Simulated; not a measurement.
# BeS (F-43m): thermal expansion from first principles, part 3 of 4

Wanted: α(T), C_P(T) and B(T) of BeS in the quasi-harmonic approximation.

What experiment has found for this phase:
- heat capacity C_P per formula unit 34.2 J/mol/K and bulk modulus 105 GPa near room temperature (given in “High-Throughput Prediction of Finite-Temperature Properties using the Quasi-Harmonic Approximation”, 2016, arXiv:1603.06924)

DFT LDA, scalar-relativistic, plane waves, PAW (the session's first sound run).

So far, isothermal bulk modulus at 298 K (GPa): step 5 (phonons on strained cells, functional LDA, q-mesh 2×2×2) 98.3. Also principal linear expansion coefficients at 298 K (× 1e-6/K): step 5 5.23.

The database entry behind the starting cell differs from later determinations by our own check (0.1 to 0.3 % short, probably kX units), so it need not match the best structure at ambient conditions.

## Step 7: Phonons on strained cells, q-mesh 4×4×4

Thermal expansion follows from how the free energy of the vibrations (and of the electrons in a metal) changes with strain, so the program makes strained cells, their phonons and a fit in one run.

This step: DFT LDA, scalar-relativistic, plane waves, PAW.

The input, input.yaml:

```yaml
crystal:
  lattice:
    - [0.0, 2.3982014677, 2.3982014677]
    - [2.3982014677, 0.0, 2.3982014677]
    - [2.3982014677, 2.3982014677, 0.0]
  atoms:
    - { symbol: Be, position: [0.0, 0.0, 0.0] }
    - { symbol: S, position: [0.25, 0.25, 0.25] }
kpoints:
  mp_grid: { grid: [8, 8, 8] }
hamiltonian:
  xc: lda
scf:
  occupations: { method: fixed }
output:
  eigenvalues: true
phonons:
  method: dfpt
  qmesh: [4, 4, 4]
  temperatures: { t_max: 800.0, t_step: 50 }
  thermal_expansion: {}
```

On the command line:

```
dft run input.yaml --threads 4 --pin off --max-ram 16384MiB --backend cpu --events-out ev --progress --plain --runs-dir out
```

Numbers of over 12 decimals in the logs are rounded to 6 here.

Output:

```text
[...]
Crystal: 2 atoms, lattice volume = 27.586 Å³
Basis set: ecut = 487.2 eV, 645 PW (Γ), exchange–correlation on 50×50×50 points (8 copies of the dense FFT grid, shifted against one another)
Bands: 8, of which v1, the nominal top of the filled ones, is band 4 counted from 1 (3 counted from 0)
Symmetry: 24 space group operations
[...]
k-points: 29 of 512 (time reversal used)
[...]
SCF iter   1: F=—  HF=-960.020285 eV  |F-HF|=—  |Δ(HF+E_count)|=         —  Δρ=4.66e-3  dr2=3.64e-3  ethr=1.77e-3  ⟨swp⟩=4.4  Hψ=1678  notcnv=0  defer=43
[...]
SCF iter   8: F=-960.019252 eV  HF=-960.019252 eV  |F-HF|=3.18e-12  |Δ(HF+E_count)|=  8.44e-11  Δρ=1.11e-7  dr2=3.98e-12  ethr=1.00e-12  ⟨swp⟩=6.9  Hψ=1279  notcnv=0
SCF 1 converged in 8 iterations: F = -960.019252 eV  dr2 = 3.98e-12
[...]
relax step   1: F+E_penalty+E_count = -960.01925165 eV  Δ(F+E_penalty+E_count) = +0.000e0 eV  max|allowed force component| = 1.295e-16 eV/Å  Δτ_max = 0.0000 Å  (8 SCF iters, accepted)
SCF converged after 8 iterations
Free energy (F): -960.019252 eV
[...]
Internal energy: -960.019252 eV  (E = F + TS)
E sigma→0 (E₀):  -960.019252 eV
Fermi energy:    5.554363 eV
[...]
--- Stress (GPa, compression-positive) ---
       -0.004885      -0.000000      -0.000000
       -0.000000      -0.004885       0.000000
       -0.000000       0.000000      -0.004885
  P = ⅓ Tr σ = -0.0049 GPa (-0.049 kbar)
--- Band table (eV; the first three rows and the last of 29) ---
[...]
── thermal expansion: 3 new cells, 3 in all ──
thermal expansion: relaxation of cell 2
thermal expansion: relaxation of cell 3
── thermal expansion: 2 new cells, 5 in all ──
thermal expansion: relaxation of cell 4
thermal expansion: lower-state search of cell 4
thermal expansion: phonons of cell 4
thermal expansion: relaxation of cell 5
thermal expansion: phonons of cell 5
── thermal expansion: 5 new cells, 10 in all ──
thermal expansion: relaxation of cell 6
thermal expansion: relaxation of cell 7
thermal expansion: relaxation of cell 8
thermal expansion: relaxation of cell 9
thermal expansion: relaxation of cell 10
thermal expansion: phonons of cell 6
thermal expansion: phonons of cell 7
--- Relaxed structure (1 steps of the walk, 1 accepted, 0 SCFs on fresh bases) ---
  F+E_penalty+E_count = -960.01925165 eV   max|allowed force component| = 1.295e-16 eV/Å
  atoms:
    - { symbol: Be, position: [0.0, 0.0, 0.0] }
    - { symbol: S, position: [0.25, 0.25, 0.25] }
--- Thermal expansion: 10 cells in 3 rounds, 0 GPa ---
  no lower state was reached at cell 4
  without vibrations: a 3.39152, b 3.39152, c 3.39152 Å, V 27.5846 Å³, B 102.16 GPa
  at 0 K: a 3.40318, b 3.40318, c 3.40318 Å, V 27.8702 Å³, B 99.70 GPa
  zero-point expansion: a +0.344, b +0.344, c +0.344, V +1.035 %
[...]
0.00    3.40318    3.40318    3.40318    27.8702 |    0.00    0.00    0.00    0.00 |    7.08 |     0.000     0.000 |    99.70    99.70
   100.00    3.40325    3.40325    3.40325    27.8719 |    0.75    0.75    0.75    2.25 |   10.35 |    10.842    10.842 |    99.63    99.64
   200.00    3.40396    3.40396    3.40396    27.8894 |    3.58    3.58    3.58   10.75 |   14.48 |    26.313    26.275 |    99.11    99.25
   298.15    3.40558    3.40558    3.40558    27.9291 |    5.90    5.90    5.90   17.69 |       - |    35.848    35.694 |    98.21    98.64
   350.00    3.40670    3.40670    3.40670    27.9567 |    6.72    6.72    6.72   20.16 |   19.00 |    39.021    38.787 |    97.67    98.26
   450.00    3.40919    3.40919    3.40919    28.0180 |    7.80    7.80    7.80   23.41 |   20.95 |    43.008    42.606 |    96.56    97.47
   550.00    3.41197    3.41197    3.41197    28.0868 |    8.50    8.50    8.50   25.50 |   22.41 |    45.392    44.815 |    95.41    96.64
   650.00    3.41496    3.41496    3.41496    28.1607 |    8.99    8.99    8.99   26.96 |   23.56 |    46.935    46.180 |    94.23    95.77
   750.00    3.41810    3.41810    3.41810    28.2383 |    9.36    9.36    9.36   28.08 |   24.50 |    48.010    47.074 |    93.03    94.88
   800.00    3.41971    3.41971    3.41971    28.2784 |    9.52    9.52    9.52   28.56 |   24.91 |    48.435    47.408 |    92.42    94.42
[...]
vibrations' free energy: its fit passes through its cells
  the electrons' free energy at temperature is not in it: every band gap is over 0.83 eV
  free energies summed between the sampled wave vectors
[...]
band gaps on the cells' k-points are 2.754 to 2.934 eV
```

Run time: 1.7 min. Hardware: 4 threads of Arm Neoverse V2, shared host; peak memory 0.67 GiB; 6.4 min of CPU time.

This step gave:

```
volume expansion coefficient at 298 K            : 17.70 1e-6/K
C_P at 298 K                                     : 17.92 J/mol-atom/K
entropy at 298 K                                 : 14.93 J/mol-atom/K
isothermal bulk modulus at 298 K                 : 98.21 GPa
Grüneisen parameter at 298 K                     : 0.8189
principal linear expansion coefficients at 298 K : 5.898, 5.898, 5.898 1e-6/K
```

Strained cells of the study; zero-point energy where phonons were solved; the pressures are stresses at a fixed cutoff and can carry an offset from the finite basis. Expansion cells, by row:

| cell | \|a\| (Å) | \|b\| (Å) | \|c\| (Å) | V (Å³/atom) | E - E_lowest (meV/atom) | pressure, compression positive (GPa) | gap (eV) | zero-point energy (meV/atom) |
| --- | --- | --- | --- | --- | --- | --- | --- | --- |
| 1 | 3.392 | 3.392 | 3.392 | 13.79 | 0 | -0.015 | 2.824 | - |
| 2 | 3.419 | 3.419 | 3.419 | 14.13 | 2.486 | -2.348 | 2.878 | - |
| 3 | 3.365 | 3.365 | 3.365 | 13.47 | 2.537 | 2.539 | 2.769 | - |
| 4 | 3.392 | 3.392 | 3.392 | 13.79 | 0 | -0.027 | 2.825 | 77.38 |
| 5 | 3.409 | 3.409 | 3.409 | 14 | 0.998 | -1.512 | 2.858 | 76.03 |
| 6 | 3.417 | 3.417 | 3.417 | 14.11 | 2.238 | -2.233 | 2.875 | 75.35 |
| 7 | 3.43 | 3.43 | 3.43 | 14.27 | 4.978 | -3.266 | 2.899 | 74.35 |
| 8 | 3.358 | 3.358 | 3.358 | 13.39 | 3.962 | 3.205 | 2.754 | - |
| 9 | 3.375 | 3.375 | 3.375 | 13.59 | 0.97 | 1.544 | 2.79 | - |
| 10 | 3.45 | 3.45 | 3.45 | 14.51 | 11.05 | -4.732 | 2.934 | - |

Quasi-harmonic; a, b, c are the run's own cell vectors. Expansion, by row:

| T (K) | a (Å) | b (Å) | c (Å) | alpha (deg) | beta (deg) | gamma (deg) | cell volume (Å³/cell) | alpha_a (1e-6/K) | alpha_b (1e-6/K) | alpha_c (1e-6/K) | alpha_V (1e-6/K) | C_P (J/mol-atom/K) | C_V (J/mol-atom/K) | S (J/mol-atom/K) | B_T (GPa) | B_S (GPa) | Grueneisen | extrapolation | fit error (1e-6/K) |
| --- | --- | --- | --- | --- | --- | --- | --- | --- | --- | --- | --- | --- | --- | --- | --- | --- | --- | --- | --- |
| 0 | 3.403 | 3.403 | 3.403 | 60 | 60 | 60 | 27.87 | 0 | 0 | 0 | 0 | 0 | 0 | 0 | 99.7 | 99.7 | - | 0 | 0 |
| 50 | 3.403 | 3.403 | 3.403 | 60 | 60 | 60 | 27.87 | 0.1 | 0.1 | 0.1 | 0.31 | 1.17 | 1.17 | 0.357 | 99.69 | 99.7 | 0.225 | 0 | 0 |
| 100 | 3.403 | 3.403 | 3.403 | 60 | 60 | 60 | 27.87 | 0.75 | 0.75 | 0.75 | 2.25 | 5.421 | 5.421 | 2.426 | 99.63 | 99.64 | 0.348 | 0 | 0 |
| 150 | 3.403 | 3.403 | 3.403 | 60 | 60 | 60 | 27.88 | 2.07 | 2.07 | 2.07 | 6.21 | 9.595 | 9.59 | 5.429 | 99.44 | 99.49 | 0.54 | 0 | 0 |
| 200 | 3.404 | 3.404 | 3.404 | 60 | 60 | 60 | 27.89 | 3.58 | 3.58 | 3.58 | 10.75 | 13.16 | 13.14 | 8.695 | 99.11 | 99.25 | 0.681 | 0 | 0.01 |
| 250 | 3.405 | 3.405 | 3.405 | 60 | 60 | 60 | 27.91 | 4.9 | 4.9 | 4.9 | 14.7 | 15.93 | 15.88 | 11.94 | 98.68 | 98.96 | 0.767 | 0 | 0.01 |
| 298.1 | 3.406 | 3.406 | 3.406 | 60 | 60 | 60 | 27.93 | 5.9 | 5.9 | 5.9 | 17.69 | 17.92 | 17.85 | 14.93 | 98.21 | 98.64 | 0.819 | 0 | 0.01 |
| 300 | 3.406 | 3.406 | 3.406 | 60 | 60 | 60 | 27.93 | 5.93 | 5.93 | 5.93 | 17.8 | 17.99 | 17.91 | 15.04 | 98.19 | 98.62 | 0.82 | 0 | 0.01 |
| 350 | 3.407 | 3.407 | 3.407 | 60 | 60 | 60 | 27.96 | 6.72 | 6.72 | 6.72 | 20.16 | 19.51 | 19.39 | 17.93 | 97.67 | 98.26 | 0.855 | 0 | 0.01 |
| 400 | 3.408 | 3.408 | 3.408 | 60 | 60 | 60 | 27.99 | 7.33 | 7.33 | 7.33 | 21.99 | 20.64 | 20.49 | 20.61 | 97.12 | 97.87 | 0.878 | 0 | 0.01 |
| 450 | 3.409 | 3.409 | 3.409 | 60 | 60 | 60 | 28.02 | 7.8 | 7.8 | 7.8 | 23.41 | 21.5 | 21.3 | 23.1 | 96.56 | 97.47 | 0.895 | 0 | 0.01 |
| 500 | 3.411 | 3.411 | 3.411 | 60 | 60 | 60 | 28.05 | 8.19 | 8.19 | 8.19 | 24.56 | 22.17 | 21.93 | 25.4 | 95.99 | 97.06 | 0.908 | 0 | 0.01 |
| 550 | 3.412 | 3.412 | 3.412 | 60 | 60 | 60 | 28.09 | 8.5 | 8.5 | 8.5 | 25.5 | 22.7 | 22.41 | 27.54 | 95.41 | 96.64 | 0.918 | 0 | 0.01 |
| 600 | 3.413 | 3.413 | 3.413 | 60 | 60 | 60 | 28.12 | 8.76 | 8.76 | 8.76 | 26.28 | 23.12 | 22.79 | 29.53 | 94.82 | 96.2 | 0.926 | 0 | 0.01 |
| 650 | 3.415 | 3.415 | 3.415 | 60 | 60 | 60 | 28.16 | 8.99 | 8.99 | 8.99 | 26.96 | 23.47 | 23.09 | 31.4 | 94.23 | 95.77 | 0.933 | 0 | 0.01 |
| 700 | 3.417 | 3.417 | 3.417 | 60 | 60 | 60 | 28.2 | 9.18 | 9.18 | 9.18 | 27.55 | 23.76 | 23.34 | 33.15 | 93.63 | 95.32 | 0.939 | 0 | 0.02 |
| 750 | 3.418 | 3.418 | 3.418 | 60 | 60 | 60 | 28.24 | 9.36 | 9.36 | 9.36 | 28.08 | 24 | 23.54 | 34.8 | 93.03 | 94.88 | 0.944 | 0 | 0.02 |
| 800 | 3.42 | 3.42 | 3.42 | 60 | 60 | 60 | 28.28 | 9.52 | 9.52 | 9.52 | 28.56 | 24.22 | 23.7 | 36.35 | 92.42 | 94.42 | 0.948 | 0 | 0.03 |

Table of expansion coefficient by temperature; values in 1e-6/K:

| temperature (K) | volume | principal 1 |
| --- | --- | --- |
| 0 | 0 | 0 |
| 50 | 0.31 | 0.1 |
| 100 | 2.25 | 0.75 |
| 150 | 6.21 | 2.07 |
| 200 | 10.8 | 3.58 |
| 250 | 14.7 | 4.9 |
| 298 | 17.7 | 5.9 |
| 300 | 17.8 | 5.93 |
| 350 | 20.2 | 6.72 |
| 400 | 22.0 | 7.33 |
| 450 | 23.4 | 7.8 |
| 500 | 24.6 | 8.19 |
| 550 | 25.5 | 8.5 |
| 600 | 26.3 | 8.76 |
| 650 | 27.0 | 8.99 |
| 700 | 27.6 | 9.18 |
| 750 | 28.1 | 9.36 |
| 800 | 28.6 | 9.52 |

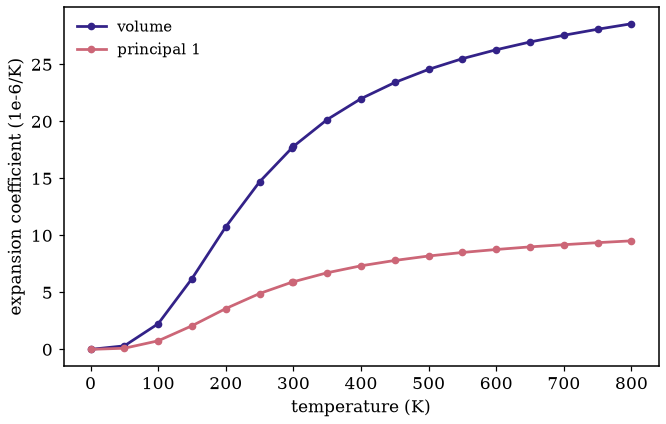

Expansion coefficient against temperature.

Changing the q-mesh (2×2×2 → 4×4×4) takes the volume expansion at 298 K from 15.7 to 17.7 × 10⁻⁶/K and B_T from 98.3 to 98.2 GPa.

## Step 8: Relaxing at another setting

The functional, the potentials or the cutoff change, so the crystal is relaxed again at the new setting.

This step: DFT PBE, scalar-relativistic, plane waves, PAW.

input.yaml, the sections that differ from step 7:

```yaml
hamiltonian:
  xc: pbe
output:
  forces: true
  stress: true
  eigenvalues: true
relax:
  adjacent_minimum: "off"
  f_tol: 0.001
  max_steps: 60
  cell: { stress_tol: 0.01 }
# crystal, kpoints, scf: as in step 7
# phonons: removed
```

Total energies of two functionals don't compare.

Output:

```text
[...]
Crystal: 2 atoms, lattice volume = 27.586 Å³
Basis set: ecut = 420 eV, 537 PW (Γ), exchange–correlation on 48×48×48 points (8 copies of the dense FFT grid, shifted against one another)
Bands: 8, of which v1, the nominal top of the filled ones, is band 4 counted from 1 (3 counted from 0)
Symmetry: 24 space group operations
[...]
k-points: 29 of 512 (time reversal used)
[...]
SCF iter   1: F=—  HF=-996.944802 eV  |F-HF|=—  |Δ(HF+E_count)|=         —  Δρ=9.36e-4  dr2=2.60e-4  ethr=1.77e-3  ⟨swp⟩=4.5  Hψ=1671  notcnv=0  defer=45
[...]
SCF iter   6: F=-996.944280 eV  HF=-996.944280 eV  |F-HF|=2.80e-10  |Δ(HF+E_count)|=   4.61e-8  Δρ=1.52e-6  dr2=7.52e-10  ethr=4.56e-10  ⟨swp⟩=5.0  Hψ=1385  notcnv=0
SCF 1 converged in 6 iterations: F = -996.944280 eV  dr2 = 7.52e-10
[...]
relax step   1: F+E_penalty+E_count = -996.94428019 eV  Δ(F+E_penalty+E_count) = +0.000e0 eV  max|allowed force component| = 1.758e-16 eV/Å  Δτ_max = 0.0000 Å  P = +5.048 GPa  Ω = 27.586 Å³  (6 SCF iters, dr2 threshold 1.00e-7 eV, accepted)
Crystal: 2 atoms, lattice volume = 28.350 Å³
[...]
SCF iter   5: F=-996.961232 eV  HF=-996.961232 eV  |F-HF|=5.93e-9  |Δ(HF+E_count)|=   5.94e-7  Δρ=4.01e-6  dr2=4.95e-9  ethr=2.50e-9  ⟨swp⟩=5.9  Hψ=1343  notcnv=0
SCF 2 converged in 5 iterations: F = -996.961232 eV  dr2 = 4.95e-9
[...]
relax step   2: F+E_penalty+E_count = -996.96123190 eV  Δ(F+E_penalty+E_count) = -1.695e-2 eV  max|allowed force component| = 4.857e-17 eV/Å  Δτ_max = 0.0000 Å  P = +2.143 GPa  Ω = 28.350 Å³  energy of the carried Pulay correction = -5.369e-5 eV  (5 SCF iters, dr2 threshold 2.00e-7 eV, accepted)
Crystal: 2 atoms, lattice volume = 28.941 Å³
[...]
SCF iter   5: F=-996.965332 eV  HF=-996.965332 eV  |F-HF|=3.37e-9  |Δ(HF+E_count)|=   3.38e-7  Δρ=2.84e-6  dr2=2.28e-9  ethr=2.50e-9  ⟨swp⟩=5.0  Hψ=1172  notcnv=0
SCF 3 converged in 5 iterations: F = -996.965332 eV  dr2 = 2.28e-9
[...]
relax step   3: F+E_penalty+E_count = -996.96533208 eV  Δ(F+E_penalty+E_count) = -4.100e-3 eV  max|allowed force component| = 4.742e-17 eV/Å  Δτ_max = 0.0000 Å  P = +0.134 GPa  Ω = 28.941 Å³  energy of the carried Pulay correction = -9.422e-5 eV  (5 SCF iters, dr2 threshold 2.00e-7 eV, accepted)
[...]
relax step   4: F+E_penalty+E_count = -996.96534673 eV  Δ(F+E_penalty+E_count) = -1.464e-5 eV  max|allowed force component| = 9.021e-17 eV/Å  Δτ_max = 0.0000 Å  P = +0.004 GPa  Ω = 28.982 Å³  energy of the carried Pulay correction = -9.696e-5 eV  (3 SCF iters, dr2 threshold 4.49e-8 eV, accepted)
[...]
SCF iter   5: F=-996.965461 eV  HF=-996.965461 eV  |F-HF|=3.41e-13  |Δ(HF+E_count)|=  1.61e-11  Δρ=3.50e-8  dr2=2.26e-13  ethr=1.00e-12  ⟨swp⟩=5.5  Hψ=1474  notcnv=0
SCF 5 converged in 5 iterations: F = -996.965461 eV  dr2 = 2.26e-13
relax step   5: F+E_penalty+E_count = -996.96546127 eV  Δ(F+E_penalty+E_count) = -1.145e-4 eV  max|allowed force component| = 8.789e-17 eV/Å  Δτ_max = 0.0000 Å  P = +0.009 GPa  Ω = 28.982 Å³  stress off target by 9.08e-3 GPa  SCF on the basis re-selected at this cell (its energy is not comparable with the rows above)  (5 SCF iters)
[...]
SCF converged after 5 iterations
Free energy (F): -996.965461 eV
[...]
Internal energy: -996.965461 eV  (E = F + TS)
E sigma→0 (E₀):  -996.965461 eV
Fermi energy:    5.156946 eV
[...]
--- Stress (GPa, compression-positive) ---
        0.009081      -0.000000      -0.000000
       -0.000000       0.009081       0.000000
       -0.000000       0.000000       0.009081
  P = ⅓ Tr σ = 0.0091 GPa (0.091 kbar)
--- Band table (eV; the first three rows and the last of 29) ---
[...]
--- Relaxed structure (4 steps of the walk, 4 accepted, 1 SCFs on fresh bases) ---
[...]
cell:  # Å, volume = 28.9818 Å³
    - [0, 2.437988, 2.437988]
    - [2.437988, 0, 2.437988]
    - [2.437988, 2.437988, 0]
  atoms:
    - { symbol: Be, position: [0, 0, 0] }
    - { symbol: S, position: [0.25, 0.25, 0.25] }
```

Wall time 1.7 s (4 threads); peak memory 0.28 GiB; 4.3 s of CPU time.

The steps of the relaxation:

| step | energy less that of the first step (eV) | largest force component (eV/Å) | pressure (GPa) | volume (Å³) |
| --- | --- | --- | --- | --- |
| 1 | 0.0000 | 0.0000 | 5.05 | 27.59 |
| 2 | -0.0170 | 0.0000 | 2.14 | 28.35 |
| 3 | -0.0211 | 0.0000 | 0.13 | 28.94 |
| 4 | -0.0211 | 0.0000 | 0.00 | 28.98 |
| 5* | -0.0212 | 0.0000 | 0.01 | 28.98 |

Relaxation steps marked * repeat the geometry before them on a plane-wave basis chosen anew for their cell, so energy and pressure can jump there.

The run keeps the 24 symmetry operations that it works with, so distortions that break them were not tested.

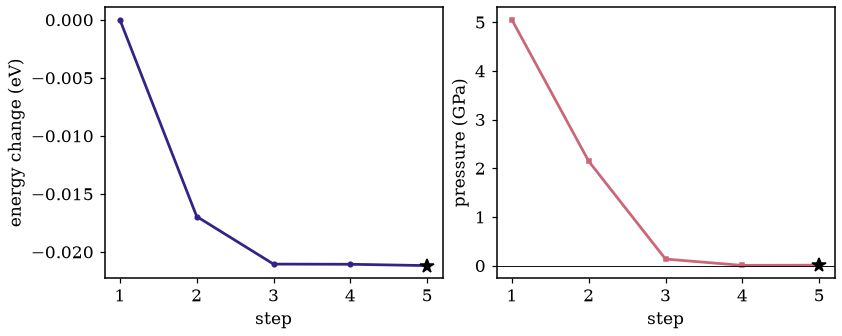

Energy and pressure along the relaxation. Stars mark steps on a basis chosen anew.

| conventional cell, symmetrised | before | after | change |
| --- | --- | --- | --- |
| a (Å) | 4.796 | 4.876 | +1.7 % |
| b (Å) | 4.796 | 4.876 | +1.7 % |
| c (Å) | 4.796 | 4.876 | +1.7 % |
| volume (Å³/atom) | 13.79 | 14.49 | +5.1 % |

The relaxed structure:

```cif
data_structure
_symmetry_space_group_name_H-M 'P 1'
_symmetry_Int_Tables_number 1
_cell_length_a 3.4478
_cell_length_b 3.4478
_cell_length_c 3.4478
_cell_angle_alpha 60.000
_cell_angle_beta 60.000
_cell_angle_gamma 60.000
_cell_volume 28.98
loop_
_atom_site_label
_atom_site_type_symbol
_atom_site_fract_x
_atom_site_fract_y
_atom_site_fract_z
_atom_site_occupancy
Be1 Be 0.00000 0.00000 0.00000 1
S2 S 0.25000 0.25000 0.25000 1
```

Numbers from this step:

* pressure: 0.009081 GPa
* gap on the k-mesh: 3.145 eV
* volume per atom: 14.49 Å³

The residual pressure is 0.0091 GPa, small enough for phonons.

(Continued in part 4 of 4.)

[Logs are printed without paths, hosts, clocks, repeated set-up lines and the standing remarks that a program may print on its own settings, such as how far it seeks lower states.]

[Hosts, paths, dates, database ids (printed as entryN), source tags and the programs' standing remarks are cut or masked in the printed files.]

[A step with changed settings may run another functional than the one named; its input shows which.]
